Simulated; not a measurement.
**C₂H+ (triplet): correlated methods under varied settings**

What do other methods and options give for C₂H+ (triplet) at this geometry, and how long do they take?

The runs use an electronic-structure code, Gaussian basis; the settings change from run to run.

9 further runs of the same task are left out: 3 that didn't finish, 6 set aside as unsound or not needed. Runs told in other sessions of the task aren't counted.

## Step 1: What is computed

The geometry is a PBE0/def2-TZVP stationary point (not a proven minimum) of the parent state, kept for this charge and spin.

3 atoms, charge 1, spin multiplicity 3.

Atoms are counted from 1 here; the program's logs count them from 0.

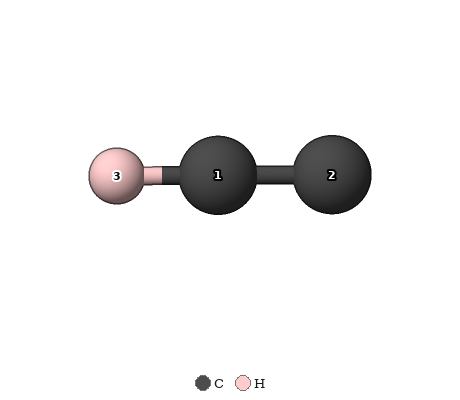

The geometry (carbon dark grey, hydrogen pink); atoms are numbered from 1 in the order of the file.

## Step 2: CASCI(4,4)/6-31G

File in.yaml:

```yaml
crystal:
  periodic: [false, false, false]
  atoms:
    - {symbol: C, position_ang: [0.000000, 0.000000, 0.044733]}
    - {symbol: C, position_ang: [0.000000, 0.000000, -1.155483]}
    - {symbol: H, position_ang: [0.000000, 0.000000, 1.110750]}
basis:
  gaussian: {orbitals: 6-31G}
total_charge: 1
magnetization: {spin_polarized: false, initial_magnetization: 2}
correlation: {active_space: {window: {electrons: 4, orbitals: 4}, fixed_orbitals: true}}
scf: {lower_state_search: full}
```

On the command line:

```
> dft run in.yaml --threads 1 --pin off --events-out ev --progress --plain --max-ram 2393MiB
```

The log of the run:

```text
Functional definition: HF
  name "HF"
  cite "Fock, Z. Phys. 61, 126 (1930) doi:10.1007/BF01340294"
  parent pbe
  exchange = exact_x
  correlation = 0
286 factors; integrals over basis functions are off by at most 2.5e-4 eV
mean field evaluation 1: about -2059.4292 eV, gradient 1.5e1 eV
mean field evaluation 2: about -2059.4424 eV, gradient 1.5e1 eV
mean field evaluation 4: about -2060.9220 eV, gradient 2.4e0 eV
mean field evaluation 8: about -2060.9798 eV, gradient 7.5e-2 eV
mean field evaluation 16: about -2059.7274 eV, gradient 4.1e-2 eV
mean field evaluation 32: about -2059.7235 eV, gradient 6.1e-1 eV
mean field evaluation 64: about -2059.7135 eV, gradient 1.2e-1 eV
mean field evaluation 96: about -2059.5599 eV, gradient 6.1e0 eV
mean field -2060.97998479 eV, -75.7396174587 hartree, gradient 1.3e-6 eV, S^2 2.000000; 10 other end points of the search recorded, 0 dependent functions left out
reference -2060.97998479 eV, -75.7396174587 hartree; 7, 5 occupied and 13, 15 virtual orbitals, 286 factors
state -2061.71497118 eV, -75.7666277104 hartree
Total energy: -2061.71497118 eV, -75.7666277104 hartree
```

Run time: 0.18 s. Hardware: 1 thread of Intel Xeon at 2.60GHz, shared host.

From the report: 10 determinants; active occupations 1.92, 1.00, 1.00, 0.08.

## Step 3: CCSDT(Q) on ROHF/6-31G

in.yaml, as its differences from that of step 2:

```diff
@@ -10,3 +10,3 @@
 magnetization: {spin_polarized: false, initial_magnetization: 2}
-correlation: {active_space: {window: {electrons: 4, orbitals: 4}, fixed_orbitals: true}}
-scf: {lower_state_search: full}
+correlation: {method: ccsdt_q, electrons: outside_noble_gas}
+accuracy: high
```

Same command.

The log of the run:

```text
Functional definition: HF
  name "HF"
  cite "Fock, Z. Phys. 61, 126 (1930) doi:10.1007/BF01340294"
  parent pbe
  exchange = exact_x
  correlation = 0
456 factors; integrals over basis functions are off by at most 2.4e-9 eV
mean field evaluation 1: about -2059.4292 eV, gradient 1.5e1 eV
mean field evaluation 2: about -2059.4426 eV, gradient 1.5e1 eV
mean field evaluation 4: about -2060.9223 eV, gradient 2.4e0 eV
mean field evaluation 8: about -2060.9800 eV, gradient 7.5e-2 eV
mean field evaluation 16: about -2060.6914 eV, gradient 8.1e0 eV
mean field evaluation 32: about -2060.9776 eV, gradient 3.5e-1 eV
mean field evaluation 64: about -2060.7065 eV, gradient 8.1e0 eV
mean field -2060.98013970 eV, -75.7396231514 hartree, gradient 2.3e-8 eV, S^2 2.000000; 5 other end points of the search recorded, 0 dependent functions left out
mean field evaluation 96: about -2061.2557 eV, gradient 3.7e-3 eV
determinant -2060.98013970 eV, -75.7396231514 hartree, with singles and doubles -2064.86586611 eV, -75.8824209630 hartree
determinant -2059.72526525 eV, -75.6935073660 hartree, with singles and doubles -2063.06612286 eV, -75.8162816186 hartree
2 core orbitals not correlated: weight in the atoms' cores, before any rotation towards them, 1.000 or more for the frozen orbitals, at most 0.000 for the correlated occupied ones
reference -2060.98013970 eV, -75.7396231514 hartree; 5, 3 occupied and 13, 15 virtual orbitals, 456 factors
second order -3.22948742 eV of doubles, -0.03665347 eV of singles
cycle   1  -3.61041770 eV  change   -3.4e-1 eV  update   6.6e-2
cycle   2  -3.91786005 eV  change   -3.1e-1 eV  update   3.2e-2
cycle   3  -3.97684675 eV  change   -5.9e-2 eV  update   1.4e-2
cycle   4  -3.98011462 eV  change   -3.3e-3 eV  update   7.1e-3
cycle   5  -3.98477814 eV  change   -4.7e-3 eV  update   4.2e-3
cycle   6  -3.98962543 eV  change   -4.8e-3 eV  update   2.6e-3
cycle   7  -3.99140749 eV  change   -1.8e-3 eV  update   1.0e-3
cycle   8  -3.99206009 eV  change   -6.5e-4 eV  update   4.5e-4
cycle   9  -3.99203787 eV  change    2.2e-5 eV  update   2.3e-4
cycle  10  -3.99203224 eV  change    5.6e-6 eV  update   1.1e-4
cycle  11  -3.99205976 eV  change   -2.8e-5 eV  update   4.7e-5
cycle  12  -3.99204904 eV  change    1.1e-5 eV  update   1.8e-5
cycle  13  -3.99205005 eV  change   -1.0e-6 eV  update   9.3e-6
cycle  14  -3.99204193 eV  change    8.1e-6 eV  update   4.3e-6
cycle  15  -3.99203915 eV  change    2.8e-6 eV  update   1.9e-6
cycle  16  -3.99203898 eV  change    1.7e-7 eV  update   7.5e-7
cycle  17  -3.99203893 eV  change    5.8e-8 eV  update   3.7e-7
cycle  18  -3.99203902 eV  change   -9.5e-8 eV  update   2.0e-7
cycle  19  -3.99203883 eV  change    1.9e-7 eV  update   1.3e-7
cycle  20  -3.99203872 eV  change    1.1e-7 eV  update   7.7e-8
cycle  21  -3.99203867 eV  change    5.4e-8 eV  update   4.5e-8
cycle  22  -3.99203863 eV  change    3.4e-8 eV  update   2.7e-8
cycle  23  -3.99203860 eV  change    2.9e-8 eV  update   2.3e-8
cycle  24  -3.99203858 eV  change    2.6e-8 eV  update   1.4e-8
cycle  25  -3.99203857 eV  change    8.3e-9 eV  update   6.7e-9
cycle  26  -3.99203857 eV  change   -2.8e-9 eV  update   3.0e-9
cycle  27  -3.99203857 eV  change   -2.7e-9 eV  update   1.4e-9
cycle  28  -3.99203857 eV  change  -3.1e-10 eV  update  5.9e-10
perturbative correction -0.01515197 eV, -0.0005568248 hartree
Total energy: -2064.98733025 eV, -75.8868846879 hartree
```

Wall time 3.3 s (1 thread of Intel Xeon at 2.60GHz, shared host).

From the report: correlation -4.0072 eV; T1 0.026; largest double amplitude 0.14.

## Step 4: NEVPT4(SD)(2,6)/def2-SVP

in.yaml, as its differences from that of step 3:

```diff
@@ -7,6 +7,6 @@
 basis:
-  gaussian: {orbitals: 6-31G}
+  gaussian: {orbitals: def2-SVP}
 total_charge: 1
 magnetization: {spin_polarized: false, initial_magnetization: 2}
-correlation: {method: ccsdt_q, electrons: outside_noble_gas}
-accuracy: high
+correlation: {method: fic_nevpt4_sd, electrons: outside_noble_gas, active_space: {window: {electrons: 2, orbitals: 6}}}
+scf: {lower_state_search: off}
```

Launched as before.

The log of the run:

```text
Functional definition: HF
  name "HF"
  cite "Fock, Z. Phys. 61, 126 (1930) doi:10.1007/BF01340294"
  parent pbe
  exchange = exact_x
  correlation = 0
these checks for a lower state are left out or cut short: stability, starts, cluster_reference, orbital_swaps, neighbouring_geometries, increment
343 factors; integrals over basis functions are off by at most 1.3e-3 eV
mean field evaluation 1: about -2058.4102 eV, gradient 1.7e1 eV
mean field evaluation 2: about -2058.4181 eV, gradient 1.7e1 eV
mean field evaluation 4: about -2060.0405 eV, gradient 2.4e0 eV
mean field evaluation 8: about -2060.0956 eV, gradient 1.9e-1 eV
mean field -2060.09652466 eV, -75.7071508977 hartree, gradient 2.0e-6 eV, S^2 2.000000; 0 other end points of the search recorded, 0 dependent functions left out
reference -2060.09652466 eV, -75.7071508977 hartree; 7, 5 occupied and 26, 28 virtual orbitals, 343 factors
state -2060.24541386 eV, -75.7126224749 hartree
state -2060.24541386 eV, -75.7126224749 hartree; corrected -2065.52752065 eV, -75.9067363191 hartree
Total energy: -2065.52752065 eV, -75.9067363191 hartree
Checks for a lower state left out: stability, starts, cluster_reference, orbital_swaps, neighbouring_geometries, increment
```

Wall time 0.99 s (1 thread of Intel Xeon at 2.60GHz, shared host).

From the report: 18 determinants; active occupations 1.00, 1.00, 0.00, 0.00, 0.00, 0.00.

## Step 5: MP2 on UHF/6-31G

File in.yaml:

```yaml
crystal:
  periodic: [false, false, false]
  atoms:
    - {symbol: C, position_ang: [0.000000, 0.000000, 0.044733]}
    - {symbol: C, position_ang: [0.000000, 0.000000, -1.155483]}
    - {symbol: H, position_ang: [0.000000, 0.000000, 1.110750]}
basis:
  gaussian: {orbitals: 6-31G}
total_charge: 1
magnetization: {spin_polarized: true, initial_magnetization: 2}
correlation: {method: mp2, electrons: valence}
scf: {lower_state_search: light}
output: {forces: true}
```

The command is unchanged.

The log of the run:

```text
Functional definition: HF
  name "HF"
  cite "Fock, Z. Phys. 61, 126 (1930) doi:10.1007/BF01340294"
  parent pbe
  exchange = exact_x
  correlation = 0
286 factors; integrals over basis functions are off by at most 2.5e-4 eV
mean field evaluation 1: about -2059.5184 eV, gradient 1.3e1 eV
mean field evaluation 2: about -2059.5320 eV, gradient 1.3e1 eV
mean field evaluation 4: about -2060.9467 eV, gradient 2.6e0 eV
mean field evaluation 8: about -2061.2541 eV, gradient 2.2e-1 eV
mean field evaluation 16: about -2048.4011 eV, gradient 1.7e1 eV
mean field evaluation 32: about -2055.9871 eV, gradient 1.9e1 eV
mean field evaluation 64: about -2061.0685 eV, gradient 2.7e0 eV
mean field -2061.25522031 eV, -75.7497321773 hartree, gradient 2.9e-6 eV, S^2 2.185381; 7 other end points of the search recorded, 0 dependent functions left out
2 core orbitals not correlated: weight in the atoms' cores, before any rotation towards them, 1.000 or more for the frozen orbitals, at most 0.000 for the correlated occupied ones
reference -2061.25522031 eV, -75.7497321773 hartree; 5, 3 occupied and 13, 15 virtual orbitals, 286 factors
second order -2.80634461 eV of doubles, -0.00000000 eV of singles
the calculation of the forces begins
Total energy: -2064.06156491 eV, -75.8528634394 hartree
Atom 0 at     0.000000     0.000000     0.044733 Å, force     0.000000     0.000000     5.478524 eV/Å
Atom 1 at     0.000000     0.000000    -1.155483 Å, force    -0.000000    -0.000000    -6.107765 eV/Å
Atom 2 at     0.000000     0.000000     1.110750 Å, force     0.000000     0.000000     0.629241 eV/Å
Dipole moment:    -0.000000    -0.000000     0.113350 e Å
```

Run time: 0.27 s. Hardware: 1 thread of Intel Xeon at 2.60GHz, shared host.

From the report: ⟨S²⟩ of the determinant 2.185 (pure triplet: 2.00).

## Step 6: MP2 on ROHF/6-31G

in.yaml, as its differences from that of step 5:

```diff
@@ -9,5 +9,4 @@
 total_charge: 1
-magnetization: {spin_polarized: true, initial_magnetization: 2}
-correlation: {method: mp2, electrons: valence}
-scf: {lower_state_search: light}
+magnetization: {spin_polarized: false, initial_magnetization: 2}
+correlation: {method: mp2, electrons: outside_noble_gas}
 output: {forces: true}
```

The command is unchanged.

The log of the run:

```text
Functional definition: HF
  name "HF"
  cite "Fock, Z. Phys. 61, 126 (1930) doi:10.1007/BF01340294"
  parent pbe
  exchange = exact_x
  correlation = 0
286 factors; integrals over basis functions are off by at most 2.5e-4 eV
mean field evaluation 1: about -2059.4292 eV, gradient 1.5e1 eV
mean field evaluation 2: about -2059.4424 eV, gradient 1.5e1 eV
mean field evaluation 4: about -2060.9220 eV, gradient 2.4e0 eV
mean field evaluation 8: about -2060.9798 eV, gradient 7.5e-2 eV
mean field evaluation 16: about -2059.7274 eV, gradient 4.1e-2 eV
mean field evaluation 32: about -2059.7235 eV, gradient 6.1e-1 eV
mean field -2060.97998479 eV, -75.7396174587 hartree, gradient 1.3e-6 eV, S^2 2.000000; 5 other end points of the search recorded, 0 dependent functions left out
mean field evaluation 64: about -2059.7816 eV, gradient 2.5e0 eV
2 core orbitals not correlated: weight in the atoms' cores, before any rotation towards them, 1.000 or more for the frozen orbitals, at most 0.000 for the correlated occupied ones
reference -2060.97998479 eV, -75.7396174587 hartree; 5, 3 occupied and 13, 15 virtual orbitals, 286 factors
second order -3.22945275 eV of doubles, -0.03665290 eV of singles
the calculation of the forces begins
Total energy: -2064.24609044 eV, -75.8596446275 hartree
Atom 0 at     0.000000     0.000000     0.044733 Å, force     0.000000     0.000000     7.463871 eV/Å
Atom 1 at     0.000000     0.000000    -1.155483 Å, force    -0.000000    -0.000000    -8.108763 eV/Å
Atom 2 at     0.000000     0.000000     1.110750 Å, force     0.000000     0.000000     0.644892 eV/Å
Dipole moment:    -0.000000    -0.000000     0.133628 e Å
```

Wall time 0.27 s (1 thread of Intel Xeon at 2.60GHz, shared host).

## Step 7: The runs in one table

Where basis and cores are those of an earlier FCI/6-31G run (-2064.9899 eV), and the records show the same count of frozen orbitals and kind of state, the miss against it is given; a blank cell means that this couldn't be shown.

```csv
level,correlated,functions,energy (eV),from FCI (meV),time
"CASCI(4,4)/6-31G",,20,-2061.7150,3274.9,0.18 s
CCSDT(Q) on ROHF/6-31G,outside noble gas,20,-2064.9873,2.5,3.3 s
"NEVPT4(SD)(2,6)/def2-SVP",outside noble gas,33,-2065.5275,,0.99 s
MP2 on UHF/6-31G,valence,20,-2064.0616,928.3,0.27 s
MP2 on ROHF/6-31G,outside noble gas,20,-2064.2461,743.8,0.27 s
```

## Step 8: Results

| quantity | value |
| --- | --- |
| runs | 5 |
| quickest | CASCI(4,4)/6-31G, 0.18 s |
| slowest | CCSDT(Q) on ROHF/6-31G, 3.3 s |

Total energies in different bases, with other cores or another treatment of relativity can't be set against each other. CCSDT(Q) on ROHF/6-31G took 19 times as long as CASCI(4,4)/6-31G; the jobs differ in more than the method. Among the correlated runs with a miss given, it spans +3 to +928 meV. Hartree-Fock, CASSCF and CASCI lack dynamic correlation by design.
